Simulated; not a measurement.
**BaTe: valence-band photoemission**

What would valence photoemission of BaTe look like, and what sets its shape?

Calculated with an electronic-structure code; DFT, PBEsol, plane-wave PAW, default files, scalar-relativistic, in the first sound run; inputs show where later runs differ.

The database entry behind the starting cell differs from later determinations by our own check (about 2.5 % short), so it need not match the best structure at ambient conditions.

### 1. The starting structure

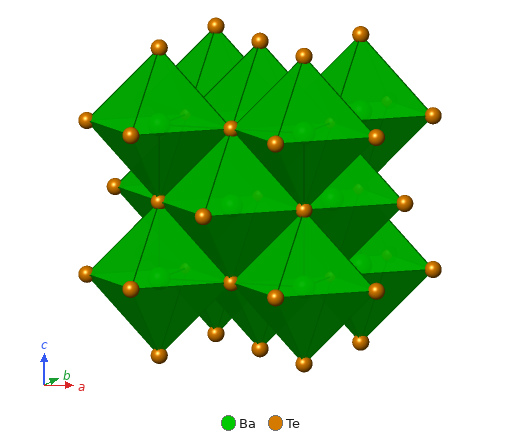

Start, viewed slightly off an axis; barium green, tellurium orange. This picture shows the conventional cell, with its axes. Some periodic images of atoms are drawn too.

### 2. Self-consistent run, DOS and bands

The base run gives the projected DOS, from which the spectra are built. The DOS is taken on a denser mesh than the density.

File input.yaml:

```yaml
crystal:
  lattice:
    - [0.0, 3.41, 3.41]
    - [3.41, 0.0, 3.41]
    - [3.41, 3.41, 0.0]
  atoms:
    - { symbol: Ba, position: [0.0, 0.0, 0.0] }
    - { symbol: Te, position: [0.5, 0.5, 0.5] }
kpoints:
  mp_grid: { grid: [8, 8, 8] }
  band_path:
    path:
      - [[0.0, 0.0, 0.0], [0.5, 0.0, 0.5], [0.625, 0.25, 0.625]]
      - [[0.375, 0.375, 0.75], [0.0, 0.0, 0.0], [0.5, 0.5, 0.5], [0.5, 0.25, 0.75], [0.5, 0.0, 0.5]]
    npoints: 15
scf:
  occupations: { method: fermi_dirac, width: 0.02 }
  n_extra_bands: 8
hamiltonian:
  xc: pbesol
  pseudopotentials: { kind: paw }
output:
  forces: true
  stress: true
  dos:
    projected: true
    de: 0.05
    e_range: [-30, 12]
    nscf_kmesh: { grid: [12, 12, 12] }
  fatbands: true
  write_density: true
  write_potential: true
  elf: true
  volumetric_format: npy
```

Command:

```sh
dft run input.yaml --threads 2 --pin off --max-ram 4096MiB --backend cpu --events-out ev --progress --plain --runs-dir out
```

Numbers of over 12 decimals in the logs are rounded to 6 here.

The log of the run:

```text
scf.n_extra_bands = 8 over 13 filled bands (N_el = 26.0): the run solves 21 bands
Engine: dft, aarch64-unknown-linux-gnu
Pseudopotentials: kind: paw
Pseudopotential: Ba, paw, valence charge 10, recommended cutoff 420 eV (normal), Ba.paw
Pseudopotential: Te, paw, valence charge 16, recommended cutoff 420 eV (normal), Te.paw
Functional definition: PBEsol
  exchange = pbesol_x
  correlation = pbesol_c
Crystal: 2 atoms, lattice volume = 79.304 Å³
Basis set: ecut = 420 eV, 1471 PW (Γ), exchange–correlation on 72×72×72 points (8 copies of the dense FFT grid, shifted against one another)
Bands: 21, of which v1, the nominal top of the filled ones, is band 13 counted from 1 (12 counted from 0)
Symmetry: 48 space group operations
Space group: Fm-3m (ITA 225), of the structure as read, at distance tolerance 4.3e-5 Å
k-points: 29 of 512
Non-local potential: Ba, projectors of the file, l = 0: 3, l = 1: 2, l = 2: 2, l = 3: 2
Non-local potential: Te, projectors of the file, l = 0: 2, l = 1: 2, l = 2: 2, l = 3: 2
PAW form: soft (Blöchl's): semilocal exchange-correlation on the pseudo side does not see the compensation charge
PAW frozen core: Ba, regenerated for the run's functional, and the local potential with it (the file was generated under x = pbe(κ = 0.804, μ = 0.219515), c = pbe(β = 0.066725))
PAW frozen core: Te, regenerated for the run's functional, and the local potential with it (the file was generated under x = pbe(κ = 0.804, μ = 0.219515), c = pbe(β = 0.066725))
PAW one-centre angular grid: Ba, 194 points (default); XC on 64 Gauss nodes
PAW one-centre angular grid: Te, 590 points (default); XC on 64 Gauss nodes
Initial density: superposition of atomic densities (neutral atoms: chi_scale 0, normalization atom), corrected by the library's trained network
Initial wavefunctions: pseudopotential atomic-orbital guess
Functional: x = pbesol(κ = 0.804, μ = 0.123457), c = pbesol(β = 0.046)
SCF iter   1: F=—  HF=-12767.687609 eV  |F-HF|=—  |Δ(HF+E_count)|=         —  Δρ=2.10e-3  dr2=7.05e-3  ethr=1.77e-3  ⟨swp⟩=10.2  Hψ=4205  notcnv=0  defer=1
preconditioner: auto → none  [insulator: Δε(μ)=1.286 eV  Ē_g=12.609 eV  σ=0.020 eV  W_gap=1.00  n_scr=14 (ndim 8)  ℏωp=15.6 eV  f_vac=0.005  D(μ)=0.00/eV (n_scr^D=0)  ε∞_Penn≈2.5]
SCF iter   2: F=—  HF=-12767.684834 eV  |F-HF|=—  |Δ(HF+E_count)|=   2.77e-3  Δρ=7.96e-4  dr2=3.12e-4  ethr=2.71e-5  ⟨swp⟩=3.6  Hψ=1429  notcnv=0  defer=78
SCF iter   3: F=—  HF=-12767.684923 eV  |F-HF|=—  |Δ(HF+E_count)|=   8.93e-5  Δρ=3.63e-4  dr2=6.59e-5  ethr=1.20e-6  ⟨swp⟩=2.2  Hψ=770  notcnv=0  defer=78
SCF iter   4: F=—  HF=-12767.684954 eV  |F-HF|=—  |Δ(HF+E_count)|=   3.09e-5  Δρ=2.92e-5  dr2=6.72e-7  ethr=2.54e-7  ⟨swp⟩=2.0  Hψ=618  notcnv=0  defer=78
iter 5 did not close the SCF: its close was put off for the readings that it lacked (scf_convergence_deferred on its scf_iter line)
SCF iter   5: F=-12767.684954 eV  HF=-12767.684954 eV  |F-HF|=4.53e-9  |Δ(HF+E_count)|=   5.75e-8  Δρ=3.36e-6  dr2=5.67e-9  ethr=2.58e-9  ⟨swp⟩=2.2  Hψ=857  notcnv=0  defer=78
SCF iter   6: F=-12767.684954 eV  HF=-12767.684954 eV  |F-HF|=3.09e-10  |Δ(HF+E_count)|=   6.39e-9  Δρ=5.73e-7  dr2=3.57e-10  ethr=2.18e-11  ⟨swp⟩=12.1  Hψ=4869  notcnv=0
SCF 1 converged in 6 iterations: F = -12767.684954 eV  dr2 = 3.57e-10
  greatest PAW one-centre occupation: 0.998 electrons in one spin orbital (limit 2), on the Te atom at site 1 (counted from 0), in its partial waves of l = 2
NSCF: frozen V_eff on 92 k-points
NSCF: frozen V_eff on 72 k-points
SCF converged after 6 iterations
Free energy (F): -12767.684954 eV
Harris-Foulkes:  -12767.684954 eV  (|F-HF|=3.09e-10)
Internal energy: -12767.684954 eV  (E = F + TS)
E sigma→0 (E₀):  -12767.684954 eV
Fermi energy:    7.771530 eV
--- Per-component energies (eV) ---
  E_band       = -314.823270
  E_kinetic    = 351.784251
  E_local      = -1766.966314  (includes V_loc(G=0)·N_el)
  E_nonlocal   = -248.917177
  E_hartree    = 1004.716395
  E_xc         = -291.710336
  E_vxc        = -241.744366  (∫ρ·V_xc dr)
  E_paw        = -9725.869737  (= ΣΔE_a)
  E_vpaw       = -418.411511  (= ΣTr[D̂ρ^β])
  E_aug_tail   = -0.000208  (compensation charges beyond the density's cutoff)
  E_ewald      = -2091.248078
  E_core_change = 0.526248  (= ΣΔE_core)
  E_smearing   = -0.000000  (= −TS)
  E_closure    = 0.000000  (closes the sum)
  Σ components = -12767.684954   (vs F -12767.684954, Δ=0.00e0)
--- Forces (eV/Å), atoms counted from 1 ---
  atom   1  Ba    -0.00000000     0.00000000     0.00000000
  atom   2  Te     0.00000000     0.00000000    -0.00000000
  max |Σ_I F_I| component: 2.74e-29 eV/Å
--- Stress (GPa, compression-positive) ---
        1.909455      -0.000000       0.000000
       -0.000000       1.909455       0.000000
       -0.000000       0.000000       1.909455
  P = ⅓ Tr σ = 1.9095 GPa (19.095 kbar)
--- Band table (eV; the first three rows and the last of 29) ---
  k-point 0: bands = [... 9 lower, -2.5988, 7.1017, 7.1017, 7.1017, 10.0046, 10.0046, 10.0046, 10.2530, ... 4 higher]
  k-point 1: bands = [... 9 lower, -2.4296, 6.5479, 6.8417, 6.8417, 10.0204, 10.2117, 10.2117, 10.9479, ... 4 higher]
  k-point 2: bands = [... 9 lower, -2.0638, 5.6289, 6.3650, 6.3650, 10.1724, 10.7649, 10.7649, 12.2748, ... 4 higher]
  k-point 28: bands = [... 9 lower, -2.0641, 5.7172, 6.1683, 6.1683, 10.5831, 10.5831, 12.1862, 12.5857, ... 4 higher]
```

It took 6.2 s on 2 threads of Arm Neoverse V2, shared host; peak memory 0.39 GiB; 12 s of CPU time.

Reading the cycles: dr2 is the Hartree energy of the density residual (eV), the measure of convergence; HF is the Harris–Foulkes estimate of the energy, which meets the free energy F at convergence.

This step gave:

```
free energy                                    : -12767.6850 eV
Fermi energy                                   : 7.772 eV
symmetry operations                            : 48
pressure                                       : 1.909 GPa
gap on the k-mesh                              : 1.340 eV
zero of energy                                 : valence-band maximum
share of occupied states in no projected shell : 0.0189 of the occupied states in the window
gap on the path                                : 1.340 eV
least direct gap on the path                   : 1.685 eV
valence top on path                            : 0 eV
```

The electronic bands at the labelled points (eV, zero at the valence-band maximum; v1 is the highest filled band, c1 the lowest empty one):

```
    point     v4     v3     v2     v1    c1    c2    c3    c4
        Γ  -9.70   0.00   0.00   0.00  2.90  2.90  2.90  3.15
        X  -9.47  -1.08  -0.35  -0.35  1.34  4.64  4.98  6.04
        U  -9.18  -1.34  -1.04  -0.80  2.48  5.12  5.34  5.50
jump to K  -9.18  -1.34  -1.04  -0.80  2.48  5.12  5.34  5.50
        Γ  -9.70   0.00   0.00   0.00  2.90  2.90  2.90  3.15
        L  -8.70  -2.42  -1.23  -1.23  4.12  4.98  5.11  5.11
        W  -9.17  -1.38  -0.93  -0.93  3.48  3.48  5.08  5.48
        X  -9.47  -1.08  -0.35  -0.35  1.34  4.64  4.98  6.04
```

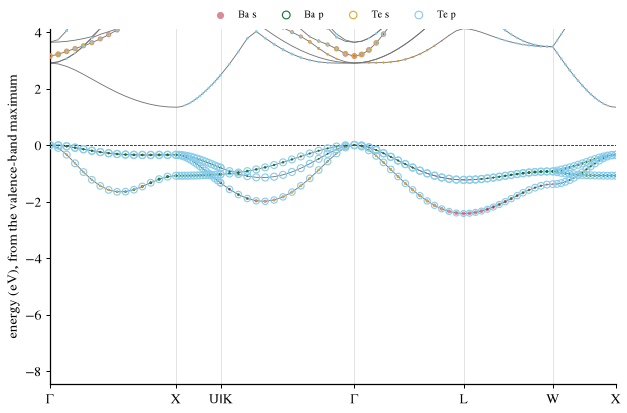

Electronic bands along the path; dots are coloured as in the legend, and their area grows with the weight.

The DOS has structure finer than the step of the table below, so its rows give means over 2 eV, whole bins alone (the curve runs from -28.2 to 7.15 eV). Peaks (eV: height): total -26.7: 20, -12.3: 7.48, -11.9: 21.1, -1.1: 7.75; Ba 5p -12.3: 6.44, -11.9: 20.9; Te 5p -1.7: 1.98, -1.1: 7.10; Te 5s -12.3: 0.724, -9.1: 3.66; Ba 6s -9.3: 0.273, -2.0: 0.435, 5.1: 0.628, 5.6: 0.374.

Table of DOS by E, zero at the valence-band maximum; means over each step; values in states/eV/cell:

| E (eV) | total | Ba 5p | Te 5p | Te 5s | Ba 6s | Ba 6p | Ba 5s |
| --- | --- | --- | --- | --- | --- | --- | --- |
| -26 | 1.000 | 0 | 0.0161 | 8.6e-4 | 0.00683 | 0 | 0.976 |
| -24 | 0 | 0 | 0 | 0 | 0 | 0 | 0 |
| -22 | 0 | 0 | 0 | 0 | 0 | 0 | 0 |
| -20 | 0 | 0 | 0 | 0 | 0 | 0 | 0 |
| -18 | 0 | 0 | 0 | 0 | 0 | 0 | 0 |
| -16 | 0 | 0 | 0 | 0 | 0 | 0 | 0 |
| -14 | 0 | 0 | 0 | 0 | 0 | 0 | 0 |
| -12 | 3.00 | 2.82 | 0.0607 | 0.0901 | 0.0267 | 0 | 0 |
| -10 | 0.676 | 0 | 0.00131 | 0.554 | 0.0538 | 0.0648 | 0 |
| -8 | 0.324 | 0 | 5.2e-4 | 0.268 | 0.0111 | 0.0437 | 0 |
| -6 | 0 | 0 | 0 | 0 | 0 | 0 | 0 |
| -4 | 0 | 0 | 0 | 0 | 0 | 0 | 0 |
| -2 | 1.60 | 0 | 1.34 | 0.0112 | 0.154 | 0.0285 | 0 |
| 0 | 1.40 | 0 | 1.28 | 0.00164 | 0.00631 | 0.0340 | 0 |
| 2 | 0.549 | 0 | 0.0133 | 9.5e-4 | 0.00349 | 3.3e-4 | 0 |
| 4 | 2.26 | 0 | 0.0584 | 0.0385 | 0.189 | 0.00271 | 0 |
| 6 | 2.79 | 0 | 0.0910 | 0.0216 | 0.274 | 0.00323 | 0 |

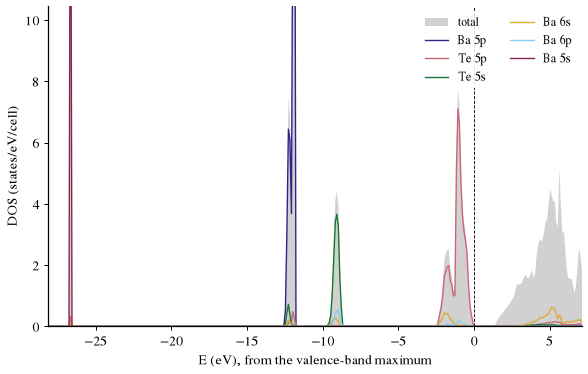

DOS against E. The peaks of deep states run off the scale.

This run's widths, added to any smearing of the DOS itself: Gaussian 0.45 eV, Lorentzian 0.05 eV plus 0.03 an eV of depth. The intensity by binding energy, zero at the valence-band maximum; values in % of the maximum within 13 eV:

```
binding energy (eV)  21.2 eV  40.8 eV  1486.7 eV  9251.7 eV
                0.0     7.35     1.97       2.94       2.56
                2.5     4.16     1.22       1.86       1.77
                5.0    0.113    0.188      0.269      0.330
                7.5   0.0578    0.455      0.851       1.25
               10.0   0.0906     2.19       3.65       5.16
               12.5        -     40.4       41.3       42.3
               15.0        -    0.823      0.894      0.964
               17.5        -    0.247      0.325      0.401
               20.0        -    0.123      0.253      0.379
               22.5        -   0.0884      0.407      0.713
               25.0        -    0.178       2.14       4.03
               27.5        -    0.470       6.86       13.0
```

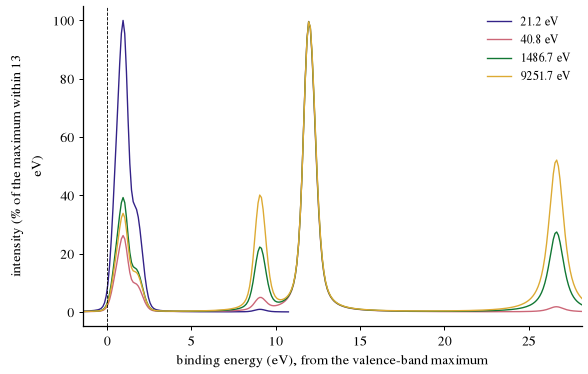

Intensity against binding energy.

Maxima picked by a test of local sharpness, so broad peaks and shoulders can be missing; peaks within 0.45 eV of a curve's cut are left out. Valence peaks, by row:

```
photon energy (eV)  binding energy (eV)  height (% of the maximum within 13 eV)  main shell  its share (%)
              21.2               0.9797                                     100       Te 5p          99.84
              40.8                11.98                                     100       Ba 5p          98.98
              40.8                 9.08                                    5.03       Te 5s          78.68
              40.8               0.9797                                   26.22       Te 5p          99.35
              1487                26.63                                   27.49       Ba 5s           99.1
              1487                11.98                                     100       Ba 5p          97.21
              1487                 9.08                                    22.4       Te 5s          94.14
              1487               0.9797                                   39.26       Te 5p          99.06
              9252                26.63                                   52.22       Ba 5s          99.52
              9252                11.98                                     100       Ba 5p          95.84
              9252                 9.08                                   40.32       Te 5s          96.23
              9252               0.9797                                   33.84       Te 5p          98.36
```

Sums over each group's atoms; left-over states aren't shared out by site. Site centres, by row:

| group | element | shell | occupied states | centre of occupied part (eV) | centre up to the window's top (eV) |
| --- | --- | --- | --- | --- | --- |
| Ba1 | Ba | 5s | 1.952 | -26.64 | -26.64 |
| Ba1 | Ba | 6s | 0.5164 | -5.364 | 1.548 |
| Ba1 | Ba | 5p | 5.64 | -12.01 | -12.01 |
| Ba1 | Ba | 6p | 0.342 | -6.116 | -5.714 |
| Te2 | Te | 5s | 1.85 | -9.308 | -8.431 |
| Te2 | Te | 5p | 5.395 | -1.486 | -1.1 |

Table of broadened DOS, unweighted empty DOS by E, zero at the valence-band maximum; read off at these points:

```csv
E (eV),"broadened DOS, unweighted empty DOS (states/eV/cell)"
0.50,0
1.00,0.00466
1.50,0.164
2.00,0.508
2.50,0.890
3.00,1.36
3.50,1.61
4.00,1.97
4.50,2.92
5.00,3.92
5.15,4.04
5.50,3.89
6.00,2.71
6.50,1.52
```

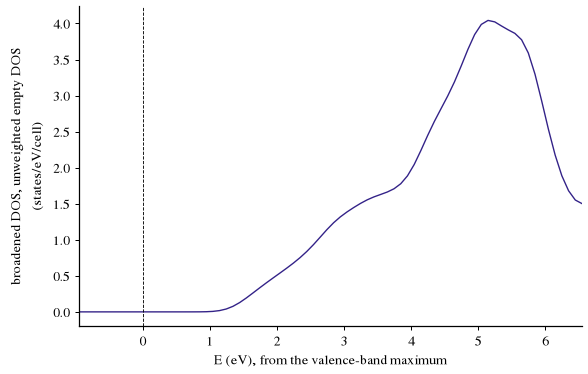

Broadened DOS, unweighted empty DOS against E.

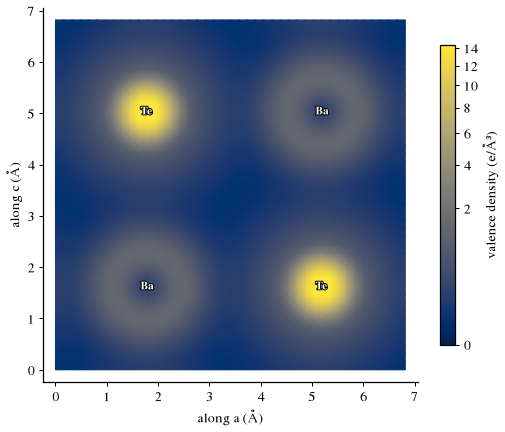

Valence density in the ac plane of the conventional cell at fractional y = 0.000, with atoms of Ba and Te within 0.2 Å of it. It is the smooth field of the valence electrons, not physical close to the nuclei. The map starts off the cell's origin, so that atoms lie inside it. The colour scale is stretched toward low values.

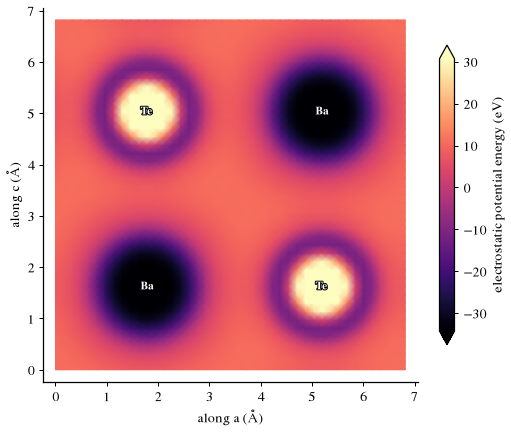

Electrostatic potential energy in the ac plane of the conventional cell at fractional y = 0.000, with atoms of Ba and Te within 0.2 Å of it. With pseudopotentials it is smooth inside the atoms' cores, unlike the true potential. The map starts off the cell's origin, so that atoms lie inside it.

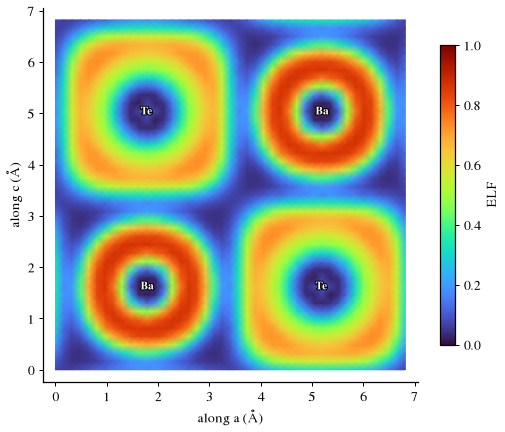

ELF in the ac plane of the conventional cell at fractional y = 0.000, with atoms of Ba and Te within 0.2 Å of it. It is the smooth field of the valence electrons, not physical close to the nuclei. The map starts off the cell's origin, so that atoms lie inside it.

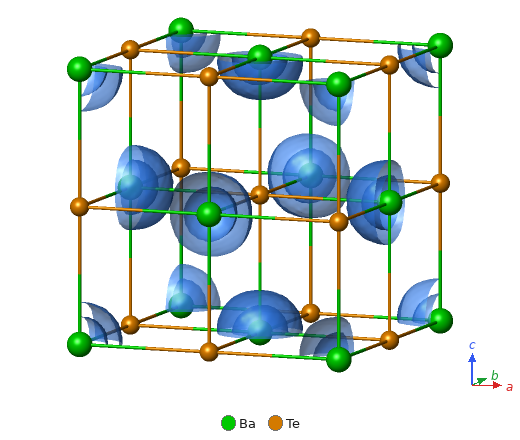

Surface of ELF = 0.79.

Recipe: projected DOS times atomic cross section and asymmetry factor (linear light, 10° from the polarisation), occupied states only, Fermi edge at 77 K, a Lorentzian width of 0.05 eV growing by 0.03 eV per eV of binding energy, and a resolution of 0.45 eV. Curves are cut 10 eV under the photon energy, above any shell that the free atom's threshold puts out of reach, or at the lower edge of the window: 10.8 eV at 21.2 eV, 28.2 eV at 40.8 eV, 28.2 eV at 1486.7 eV and 28.2 eV at 9251.7 eV. Matrix elements of the solid and inelastic losses aren't modelled, nor non-dipole terms, which matter above 3 keV.

How the area divides among the shells (%):

```
shell  21.2 eV  40.8 eV  1486.7 eV  9251.7 eV
Ba 5s      0.0      1.6       18.4       28.7
Ba 5p      0.0     73.7       48.8       39.3
Te 5s      0.4      3.0       10.8       16.2
Te 5p     99.1     21.3       21.4       15.0
```

At this level the gap is 1.34 eV on the path.

(Continued in part 2 of 3.)

[Logs are printed without paths, hosts, clocks, repeated set-up lines and the standing remarks that a program may print on its own settings, such as how far it seeks lower states.]

[Hosts, paths, dates, database ids (printed as entryN), source tags and the programs' standing remarks are cut or masked in the printed files.]

[Maps of the electrostatic potential energy from the program leave out the sawtooth potential of an applied field or a dipole correction, so their vacuum need not be flat; work functions include it.]

[Peak lists hold at most the 14 tallest peaks of each spectrum; further lines can be left out.]
